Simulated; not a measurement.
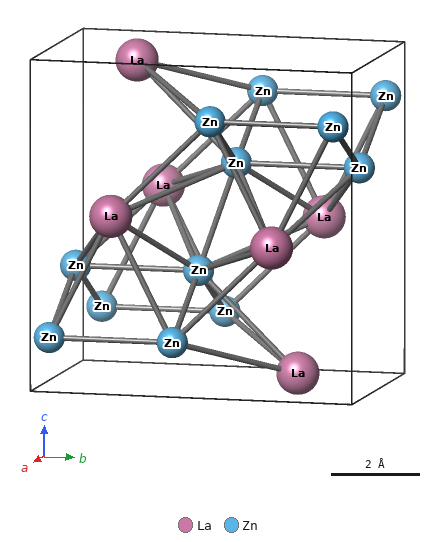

Figure 1. The input geometry (ball-and-stick view of the cell 2 times as large as that of the calculation, set on its symmetry axes, seen slightly off an axis). An atom can appear more than once, as a periodic image. Near neighbours in the periodic cell (some may lie outside the picture): La has 12 Zn at 3.16 to 3.45 Å; Zn has 6 La at 3.16 to 3.45 Å and 4 Zn at 2.67 to 2.90 Å.

Single-point calculation of LaZn$_{2}$

The run: single-point calculation of LaZn$_{2}$ (6 atoms in the cell). Method and program: DFT, PBEsol, plane waves, PAW, Ueff = 3 eV on La f, no spin polarisation.

The structure derives from an entry of the Crystallography Open Database. Figures and captions count atoms from 1; the log counts them from 0 in places.

**The input**
```yaml
crystal:
  lattice:
    - [-2.3439413549, 3.7852177418, 3.82231175]
    - [2.3439413549, -3.7852177418, 3.82231175]
    - [2.3439413549, 3.7852177418, -3.82231175]
  atoms:
    - { symbol: La, position: [0.78774304, 0.53774304, 0.25] }
    - { symbol: La, position: [0.21225696, 0.46225696, 0.75] }
    - { symbol: Zn, position: [0.2234547642, 0.1647162894, 0.0587384748] }
    - { symbol: Zn, position: [0.6059778147, 0.1647162894, 0.4412615252] }
    - { symbol: Zn, position: [0.7765452358, 0.8352837106, 0.9412615252] }
    - { symbol: Zn, position: [0.3940221853, 0.8352837106, 0.5587384748] }
kpoints:
  mp_grid: { grid: [10, 10, 10] }
hamiltonian:
  xc: pbesol
  hubbard: { sites: [{ species: La, l: f, u_eff: 3.0 }], double_counting: amf }
scf:
  occupations: { method: gaussian, width: 0.1 }
  mixing: { algorithm: msr1, beta: 0.2 }
output:
  forces: true
  eigenvalues: true
  stress: true
```

Launched with:
```bash
dft run input.yaml --threads 4 --pin off --max-ram 10240MiB --backend cpu --events-out ev --progress --plain --runs-dir out
```

**The program's output**
```
La: projections on atomic orbitals take those of the free atom [Kr 4d10] 4f0 5s2 5p6 5d1 6s2, of charge +0.00 (hamiltonian.pseudopotentials.projection_atoms); the dataset's partial waves leave at most 1.9e-5 of an orbital's norm unspanned inside its sphere
Zn: projections on atomic orbitals take those of the free atom [Ar] 3d10 4s2, of charge +0.00 (hamiltonian.pseudopotentials.projection_atoms); the dataset's partial waves leave at most 6.8e-7 of an orbital's norm unspanned inside its sphere
Engine: dft, aarch64-unknown-linux-gnu
Pseudopotentials: kind: paw
Pseudopotential: La, paw, valence charge 11, recommended cutoff 420 eV (normal), La.paw
Pseudopotential: Zn, paw, valence charge 12, recommended cutoff 420 eV (normal), Zn.paw
Functional definition: PBEsol
  exchange = pbesol_x
  correlation = pbesol_c
Crystal: 6 atoms, lattice volume = 135.651 Å³
Basis set: ecut = 420 eV, 2639 PW (Γ), exchange–correlation on 80×80×80 points (8 copies of the dense FFT grid, shifted against one another)
Bands: 42, of which v1, the nominal top of the filled ones, is band 35 counted from 1 (34 counted from 0)
Symmetry: 8 space group operations
Space group: Imma (ITA 74), of the structure as read, at distance tolerance 5.1e-5 Å
k-points: 171 of 1000
Non-local potential: La, projectors of the file, l = 0: 3, l = 1: 2, l = 2: 2, l = 3: 3
Non-local potential: Zn, projectors of the file, l = 0: 2, l = 1: 2, l = 2: 3, l = 3: 1
PAW form: soft (Blöchl's): semilocal exchange-correlation on the pseudo side does not see the compensation charge
PAW frozen core: La, regenerated for the run's functional, and the local potential with it (the file was generated under x = pbe(κ = 0.804, μ = 0.2195149727645171), c = pbe(β = 0.06672455060314922))
PAW frozen core: Zn, regenerated for the run's functional, and the local potential with it (the file was generated under x = pbe(κ = 0.804, μ = 0.2195149727645171), c = pbe(β = 0.06672455060314922))
PAW one-centre angular grid: La, 590 points (default); XC on 64 Gauss nodes
PAW one-centre angular grid: Zn, 590 points (default); XC on 64 Gauss nodes
Initial density: superposition of atomic densities (chi_scale 0.1, normalization cell, long waves of neutral atoms under a Hubbard term (reshape's long-wave potential 0.00 eV rms, cloud 3.29 Å wide))
Initial wavefunctions: pseudopotential atomic-orbital guess
Functional: x = pbesol(κ = 0.804, μ = 0.12345679012345678), c = pbesol(β = 0.046)
SCF iter   1: F=—  HF=-25451.911585 eV  |F-HF|=—  |Δ(HF+E_count)|=         —  Δρ=1.04e-1  dr2=1.59e1  ethr=3.10e-3  ⟨swp⟩=10.0  Hψ=39668  notcnv=0
preconditioner: auto → Kerker (q_TF=auto, 2.443 Å⁻¹)  [metal: Δε(μ)=0.003 eV  Ē_g=6.879 eV  σ=0.100 eV  W_gap=0.02  n_scr=36 (ndim 8)  ℏωp=25.9 eV  f_vac=0.000  D(μ)=5.84/eV (n_scr^D=46)]
SCF iter   2: F=—  HF=-25449.623428 eV  |F-HF|=—  |Δ(HF+E_count)|=    2.29e0  Δρ=4.76e-2  dr2=4.98e0  ethr=3.10e-3  ⟨swp⟩=4.2  Hψ=15715  notcnv=0  defer=182
SCF iter   3: F=—  HF=-25448.682982 eV  |F-HF|=—  |Δ(HF+E_count)|=   9.40e-1  Δρ=2.22e-2  dr2=1.38e0  ethr=3.10e-3  ⟨swp⟩=4.0  Hψ=15170  notcnv=0  defer=214
SCF iter   4: F=—  HF=-25448.165819 eV  |F-HF|=—  |Δ(HF+E_count)|=   5.17e-1  Δρ=1.11e-2  dr2=6.24e-2  ethr=1.97e-3  ⟨swp⟩=4.4  Hψ=15561  notcnv=0  defer=243
SCF iter   5: F=—  HF=-25448.195340 eV  |F-HF|=—  |Δ(HF+E_count)|=   2.95e-2  Δρ=5.80e-3  dr2=1.98e-2  ethr=8.92e-5  ⟨swp⟩=3.1  Hψ=13575  notcnv=0  defer=278
SCF iter   6: F=—  HF=-25448.194784 eV  |F-HF|=—  |Δ(HF+E_count)|=   5.56e-4  Δρ=5.68e-4  dr2=4.33e-4  ethr=2.83e-5  ⟨swp⟩=2.0  Hψ=10359  notcnv=0  defer=278
SCF iter   7: F=—  HF=-25448.194753 eV  |F-HF|=—  |Δ(HF+E_count)|=   3.06e-5  Δρ=1.30e-4  dr2=4.38e-5  ethr=6.19e-7  ⟨swp⟩=2.1  Hψ=12200  notcnv=0  defer=278
SCF iter   8: F=—  HF=-25448.194750 eV  |F-HF|=—  |Δ(HF+E_count)|=   3.56e-6  Δρ=3.54e-5  dr2=4.48e-6  ethr=6.26e-8  ⟨swp⟩=2.4  Hψ=13094  notcnv=0  defer=278
SCF iter   9: F=-25448.194749 eV  HF=-25448.194749 eV  |F-HF|=2.22e-8  |Δ(HF+E_count)|=   3.81e-7  Δρ=7.55e-6  dr2=8.45e-8  ethr=1.43e-10  ⟨swp⟩=17.3  Hψ=50274  notcnv=0
SCF 1 converged in 9 iterations: F = -25448.194749 eV  dr2 = 8.45e-8
  greatest PAW one-centre occupation: 0.980 electrons in one spin orbital (limit 2), on the Zn atom at site 4 (counted from 0), in its partial waves of l = 2
```

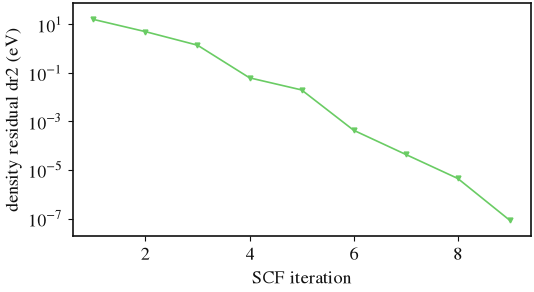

Figure 2. Convergence of the self-consistent field: density residual dr2 against the SCF iteration. The residual falls at every step.

```
SCF converged after 9 iterations
Free energy (F): -25448.194749 eV
Harris-Foulkes:  -25448.194749 eV  (|F-HF|=2.22e-8)
Internal energy: -25448.166339 eV  (E = F + TS)
E sigma→0 (E₀):  -25448.180544 eV
Entropy (-TS):   -0.028410 eV (-4.735 meV/atom)
Fermi energy:    10.513254 eV
--- Per-component energies (eV) ---
  E_band       = 97.393309
  E_kinetic    = 907.906352
  E_local      = -7756.471268  (includes V_loc(G=0)·N_el)
  E_nonlocal   = 2634.347295
  E_hartree    = 3251.058937
  E_xc         = -821.786943
  E_vxc        = -507.184870  (∫ρ·V_xc dr)
  E_hubbard    = -0.000622  (on-site DFT+U / exact-exchange correction)
  E_vhub       = -0.001245  (the Hubbard potential's part of the band-sum identity)
  E_paw        = -17802.331213  (= ΣΔE_a)
  E_vpaw       = -1683.306518  (= ΣTr[D̂ρ^β])
  E_aug_tail   = -0.001459  (compensation charges beyond the density's cutoff)
  E_ewald      = -5864.415856
  E_core_change = 3.528439  (= ΣΔE_core)
  E_smearing   = -0.028410  (= −TS)
  E_closure    = -0.000000  (closes the sum)
  Σ components = -25448.194749   (vs F -25448.194749, Δ=0.00e0)
DFT+U double counting: amf (around mean field; hamiltonian.hubbard.double_counting)
--- Forces (eV/Å), atoms counted from 1 ---
  atom   1  La    -0.00000000     0.00000000    -0.08090602
  atom   2  La     0.00000000     0.00000000     0.08090602
  atom   3  Zn    -0.00000000     0.02776896     0.00851696
  atom   4  Zn    -0.00000000    -0.02776896     0.00851696
  atom   5  Zn     0.00000000    -0.02776896    -0.00851696
  atom   6  Zn     0.00000000     0.02776896    -0.00851696
  max |Σ_I F_I| component: 6.94e-18 eV/Å
--- Stress (GPa, compression-positive) ---
       -3.462557       0.000000      -0.000000
        0.000000      -3.146147      -0.000000
       -0.000000      -0.000000      -3.452923
  P = ⅓ Tr σ = -3.3539 GPa (-33.539 kbar)
--- Band table (eV; the first three rows and the last of 171) ---
  k-point 0: bands = ["-22.1537", "-22.0675", "-6.1452", "-6.0411", "-5.8051", "-5.7883", "-5.7590", "-5.5572", "3.1425", "3.3343", "3.3863", "3.4028", "3.4202", "3.4278", "3.4280", "3.4688", "3.5239", "3.5798", "3.6166", "3.6420", "3.6641", "3.6956", "3.7134", "3.7599", "3.7830", "3.8294", "3.9335", "3.9560", "3.9893", "6.1949", "8.3298", "8.9882", "9.2746", "9.5224", "9.6631", "10.0779", "11.1998", "11.4761", "12.3038", "12.3244", "12.3342", "12.3422"]
  k-point 1: bands = ["-22.1511", "-22.0692", "-6.1314", "-6.0392", "-5.8377", "-5.7720", "-5.7699", "-5.5726", "3.2028", "3.3172", "3.3825", "3.4020", "3.4080", "3.4413", "3.4631", "3.4882", "3.5111", "3.5854", "3.6189", "3.6224", "3.6526", "3.7319", "3.7412", "3.7655", "3.7835", "3.8272", "3.9298", "3.9765", "3.9828", "6.2399", "7.7760", "8.9227", "9.4453", "9.7511", "9.8910", "10.1128", "11.3676", "11.4888", "12.2181", "12.2379", "12.3433", "12.3572"]
  k-point 2: bands = ["-22.1438", "-22.0742", "-6.0925", "-6.0347", "-5.8857", "-5.8034", "-5.7609", "-5.6152", "3.2726", "3.2937", "3.3597", "3.3949", "3.4144", "3.4262", "3.4378", "3.5218", "3.5297", "3.5901", "3.6305", "3.6363", "3.7431", "3.7746", "3.7847", "3.7991", "3.8180", "3.8353", "3.9669", "3.9692", "4.0165", "6.3853", "7.1013", "8.5444", "9.6890", "9.9363", "10.1899", "10.4826", "11.1572", "11.8833", "11.9726", "12.0772", "12.3134", "12.3651"]
  k-point 170: bands = ["-22.1196", "-22.0999", "-6.2495", "-6.1546", "-5.8876", "-5.7260", "-5.6752", "-5.5033", "3.2760", "3.3118", "3.3331", "3.3959", "3.3970", "3.4321", "3.4652", "3.5014", "3.5058", "3.5117", "3.5759", "3.6489", "3.7184", "3.7647", "3.7670", "3.7996", "3.8511", "3.8987", "3.9322", "3.9516", "5.5496", "6.0522", "6.0829", "8.1648", "10.0796", "10.2878", "11.3850", "11.4034", "11.6189", "11.8165", "11.8896", "11.9126", "11.9521", "12.1508"]
Occupation matrices written to [file]
```

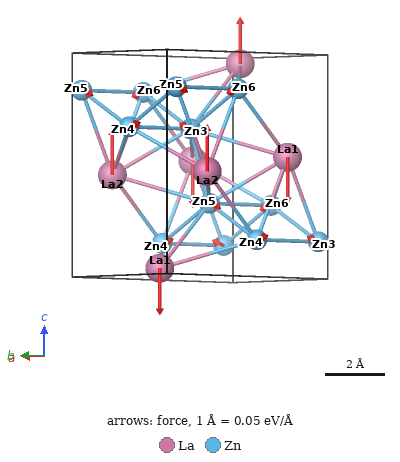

Figure 3. Forces on the atoms as red arrows (ball-and-stick view of the cell 2 times as large as that of the calculation, set on its symmetry axes, seen at an oblique angle; atoms are numbered from 1 in the order of the input). The largest act on La1, La2 (0.08 eV/Å); all 4 Zn atoms (0.03 eV/Å). The geometry is not a stationary point of this energy.

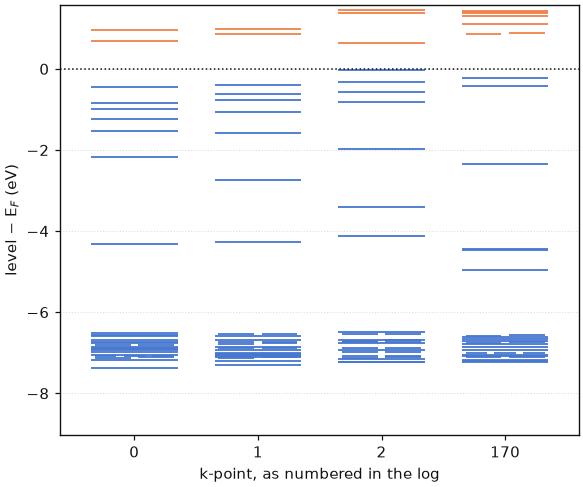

Figure 4. Kohn–Sham levels near the Fermi level (dotted) at the few k-points that the log prints; levels within 0.02 eV of each other stand side by side. The system is metallic on the full mesh.

**Results in brief**

```json
{"quantity": "outcome", "value": "converged"}
{"quantity": "space group (tolerance 0.01 Å)", "value": "Imma (74)"}
{"quantity": "electrons treated", "value": "70"}
{"quantity": "free energy", "value": "−25448.1947 eV"}
{"quantity": "Fermi energy", "value": "10.513 eV"}
{"quantity": "gap on the k-point mesh", "value": "none (metallic)"}
{"quantity": "pressure", "value": "−3.35 GPa"}
{"quantity": "largest force (length of the vector)", "value": "0.081 eV/Å"}
{"quantity": "hardware", "value": "4 threads of Arm Neoverse V2, 24 GiB of memory available, shared host"}
{"quantity": "wall time", "value": "24 s (CPU time 94 s)"}
{"quantity": "peak memory", "value": "1.8 GiB"}
```

**Remarks**

Settings chosen away from the usual ones: hamiltonian.hubbard set to {"sites": [{"species": "La", "l": "f", "u_eff": 3.0}], "double_counting": "amf"}; scf.mixing.algorithm set to msr1; scf.mixing.beta set to 0.2; hamiltonian.xc set to pbesol (from pbe); basis.ecutwfc removed.
